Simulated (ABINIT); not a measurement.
# Phonons of Na

Na (space group Im3̄m, No. 229), a = 4.059 Å. Frequencies computed with LDA in ABINIT from force constants that density-functional perturbation theory gave on 4 × 4 × 4 wavevectors (a plane-wave cutoff of 1034 eV and 12 × 12 × 12 k-points), at the computed lattice constants.

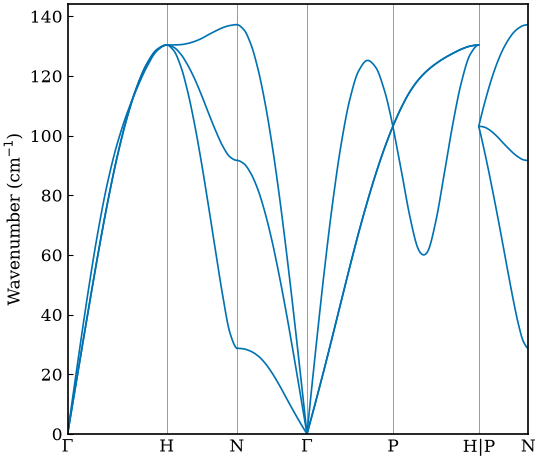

**How many atoms does the primitive cell hold, judging by the number of branches?** One: there are 3 branches, three for each atom.

**What is the highest frequency on the path, in cm⁻¹ and in meV?** 137 cm⁻¹, which is 17.0 meV.

**What do the slopes of the acoustic branches at Γ tell?** The slopes of the acoustic branches next to Γ give speeds of sound towards H of 2.4 km/s for the two transverse waves and 2.9 km/s for the longitudinal one.

**Which of the acoustic branches coincide along a line from Γ?** Along Γ–P, for example, the two lowest branches coincide: they are the transverse acoustic pair, which reaches 103 cm⁻¹ at P.

Wall times in the study that this comes from, which may hold more runs than are used here (ABINIT, LDA, Na, 1 atom, k-mesh 12×12×12, cutoff 38 Ha), on shared hosts:

| run | q-mesh | hardware | wall time |
| --- | --- | --- | --- |
| single point | – | 4 MPI ranks of AMD EPYC 9R45 (Zen 5) | 8.9 s |
| phonons by linear response | 4×4×4 | 4 MPI ranks of AMD EPYC 9R45 (Zen 5) | 23 min |
| phonon dispersion | 4×4×4 | 1 thread of AMD EPYC 9R45 (Zen 5) | 0.65 s |

Each time is that of one step. Some steps read the files of earlier runs, which need not all be listed here.
